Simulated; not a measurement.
## Geometry relaxation, with input and output: HF

System: HF.
Method: RKS PBE0-D4/def2-TZVP.

Figures and captions count atoms from 1; the log counts them from 0 in places.

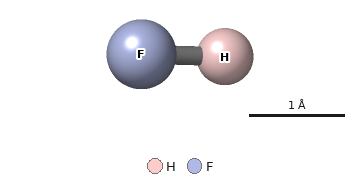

Figure 1. The structure as given in the input (ball-and-stick view, seen at a tilt). Bond lengths as drawn: F–H 0.94 Å.

Key numbers

```json
{"quantity": "outcome", "value": "converged"}
{"quantity": "total energy", "value": "−2731.8032 eV"}
{"quantity": "mean-field energy", "value": "−2731.8017 eV"}
{"quantity": "dispersion energy", "value": "−0.0015 eV"}
{"quantity": "SCF solution under orbital rotations", "value": "stable"}
{"quantity": "largest force (length of the vector) at the end", "value": "under 0.001 eV/Å"}
{"quantity": "dipole moment", "value": "1.93 D"}
{"quantity": "hardware", "value": "4 CPU threads, shared host"}
{"quantity": "peak memory", "value": "0.68 GiB"}
```

Input file
```yaml
crystal:
  periodic: [false, false, false]
  atoms:
    - {symbol: H, position_ang: [-0.007542, 0.778366, 2.061096]}
    - {symbol: F, position_ang: [0.305869, 0.466337, 2.885475]}
basis:
  gaussian: {orbitals: def2-TZVP}
hamiltonian: {xc: pbe0, dispersion: d4}
relax: {f_tol: 0.005, max_steps: 200}
```

Run as:
```bash
dft run in.yaml --threads 4 --pin off --events-out ev --progress --plain --max-ram 46080MiB --backend cpu
```

Log
```
Functional definition: PBE0
  name "PBE0"
  cite "Adamo & Barone, J. Chem. Phys. 110, 6158 (1999) doi:10.1063/1.478522"
  cite "Perdew, Burke & Ernzerhof, Phys. Rev. Lett. 77, 3865 (1996) doi:10.1103/PhysRevLett.77.3865"
  parent pbe
  parameter a = 0.25
  parameter kappa = 0.804
  parameter beta = 0.06672455060314922
  exchange = (1 - a)*pbe_x(kappa = kappa, mu = beta*pi^2/3) + a*exact_x
  correlation = pbe_c(beta = beta)
200 factors; their error is unknown
mean field evaluation 1: about -2730.4135 eV, gradient 3.1e1 eV
mean field evaluation 2: about -2729.0987 eV, gradient 4.6e1 eV
mean field evaluation 4: about -2731.7820 eV, gradient 1.3e-1 eV
mean field evaluation 8: about -2731.7947 eV, gradient 1.1e-2 eV
mean field -2731.79470250 eV, -100.3916036399 hartree, gradient 6.9e-6 eV, S^2 0.000000; 0 other end points of the search recorded, 0 dependent functions left out
the calculation of the forces begins
reference -2731.79471116 eV, -100.3916039583 hartree; 5, 5 occupied and 32, 32 virtual orbitals, 200 factors
relax step   1: F+E_penalty+E_count = -2731.79622086 eV  Δ(F+E_penalty+E_count) = +0.000e0 eV  max|allowed force component| = 7.823e-1 eV/Å  Δτ_max = 0.0000 Å  (21 SCF iters, accepted)
these checks for a lower state are left out or cut short: starts, cluster_reference, orbital_swaps, neighbouring_geometries, increment
200 factors; their error is unknown
mean field evaluation 16: about -2731.7887 eV, gradient 1.6e-3 eV
mean field -2731.80138181 eV, -100.3918491000 hartree, gradient 2.5e-5 eV, S^2 0.000000; 0 other end points of the search recorded, 0 dependent functions left out
the calculation of the forces begins
reference -2731.80139029 eV, -100.3918494118 hartree; 5, 5 occupied and 32, 32 virtual orbitals, 200 factors
relax step   2: F+E_penalty+E_count = -2731.80289617 eV  Δ(F+E_penalty+E_count) = -6.675e-3 eV  max|allowed force component| = 1.716e-1 eV/Å  Δτ_max = 0.0061 Å  (25 SCF iters, accepted)
these checks for a lower state are left out or cut short: starts, cluster_reference, orbital_swaps, neighbouring_geometries, increment
200 factors; their error is unknown
mean field -2731.80169948 eV, -100.3918607743 hartree, gradient 2.5e-5 eV, S^2 0.000000; 0 other end points of the search recorded, 0 dependent functions left out
the calculation of the forces begins
reference -2731.80170792 eV, -100.3918610843 hartree; 5, 5 occupied and 32, 32 virtual orbitals, 200 factors
relax step   3: F+E_penalty+E_count = -2731.80321273 eV  Δ(F+E_penalty+E_count) = -3.166e-4 eV  max|allowed force component| = 7.062e-3 eV/Å  Δτ_max = 0.0017 Å  (25 SCF iters, accepted)
these checks for a lower state are left out or cut short: starts, cluster_reference, orbital_swaps, neighbouring_geometries, increment
200 factors; their error is unknown
mean field evaluation 32: about -2731.7890 eV, gradient 2.0e-5 eV
mean field -2731.80169964 eV, -100.3918607801 hartree, gradient 2.5e-5 eV, S^2 0.000000; 0 other end points of the search recorded, 0 dependent functions left out
the calculation of the forces begins
reference -2731.80170808 eV, -100.3918610903 hartree; 5, 5 occupied and 32, 32 virtual orbitals, 200 factors
relax step   4: F+E_penalty+E_count = -2731.80321297 eV  Δ(F+E_penalty+E_count) = -2.354e-7 eV  max|allowed force component| = 5.258e-3 eV/Å  Δτ_max = 0.0001 Å  (25 SCF iters, accepted)
these checks for a lower state are left out or cut short: starts, cluster_reference, orbital_swaps, neighbouring_geometries, increment
200 factors; their error is unknown
mean field -2731.80169997 eV, -100.3918607921 hartree, gradient 2.5e-5 eV, S^2 0.000000; 0 other end points of the search recorded, 0 dependent functions left out
the calculation of the forces begins
reference -2731.80170840 eV, -100.3918611022 hartree; 5, 5 occupied and 32, 32 virtual orbitals, 200 factors
relax step   5: F+E_penalty+E_count = -2731.80321326 eV  Δ(F+E_penalty+E_count) = -2.933e-7 eV  max|allowed force component| = 9.625e-7 eV/Å  Δτ_max = 0.0000 Å  (25 SCF iters, accepted)
200 factors; their error is unknown
mean field evaluation 64: about -2731.8017 eV, gradient 1.7e-4 eV
```

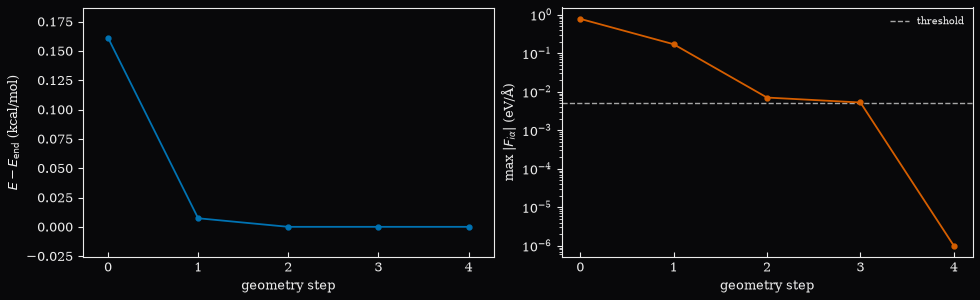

Figure 2. Progress of the relaxation, step by step (the first geometry is step 0 here and step 1 in the log). The largest moves after the best rigid fit, 0.008 Å, are those of H1 and F2. By element the largest moves are H 0.008 Å, F 0.008 Å. Among the contacts that change: H1–F2 0.936 → 0.920 Å. The energy falls by 0.16 kcal/mol in 4 geometry steps. Largest force component: 0.78 eV/Å at the start, under 0.0001 eV/Å at the end. (Atoms are counted from 1 in the order of the input.)

```
mean field -2731.80169997 eV, -100.3918607921 hartree, gradient 2.5e-5 eV, S^2 0.000000; 1 other end points of the search recorded, 0 dependent functions left out
the calculation of the forces begins
reference -2731.80170840 eV, -100.3918611022 hartree; 5, 5 occupied and 32, 32 virtual orbitals, 200 factors
Total energy: -2731.80322170 eV, -100.3919167147 hartree
Atom 0 at    -0.004952     0.775787     2.067909 Å, force     0.000000    -0.000000     0.000001 eV/Å
Atom 1 at     0.303279     0.468916     2.878662 Å, force    -0.000000     0.000000    -0.000001 eV/Å
Dipole moment:    -0.134282     0.133690    -0.353208 e Å
```

Trajectory as extended XYZ (Å, eV, eV/Å), 5 frames, from step=1 to step=5
```
2
Properties=species:S:1:pos:R:3:forces:R:3 step=1 energy=-2731.79622
H    -0.0075    0.7784    2.0611    0.2974  -0.2961   0.7823
F     0.3059    0.4663    2.8855   -0.2974   0.2961  -0.7823
2
Properties=species:S:1:pos:R:3:forces:R:3 step=2 energy=-2731.80290
H    -0.0055    0.7763    2.0665    0.0652  -0.0649   0.1716
F     0.3038    0.4684    2.8801   -0.0652   0.0649  -0.1716
2
Properties=species:S:1:pos:R:3:forces:R:3 step=3 energy=-2731.80321
H    -0.0049    0.7758    2.0680   -0.0027   0.0027  -0.0071
F     0.3033    0.4689    2.8786    0.0027  -0.0027   0.0071
2
Properties=species:S:1:pos:R:3:forces:R:3 step=4 energy=-2731.80321
H    -0.0050    0.7758    2.0679    0.0020  -0.0020   0.0053
F     0.3033    0.4689    2.8787   -0.0020   0.0020  -0.0053
2
Properties=species:S:1:pos:R:3:forces:R:3 step=5 energy=-2731.80321
H    -0.0050    0.7758    2.0679    0.0000   0.0000   0.0000
F     0.3033    0.4689    2.8787    0.0000   0.0000   0.0000
```

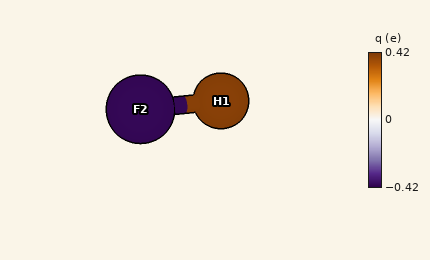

Figure 3. Mulliken charges, as the colour of each atom (ball-and-stick view, seen at a tilt; atoms are numbered from 1 in the order of the input; Mulliken charges depend strongly on the basis). By element: H +0.40 and F −0.40 e.

Timing: the PBE0-D4/def2-TZVP relaxation behind this (2 atoms in its input) took 0.5 s of wall time on 4 threads of AMD EPYC 7R13. The machine was shared, so the time is rough. The program was a development build.
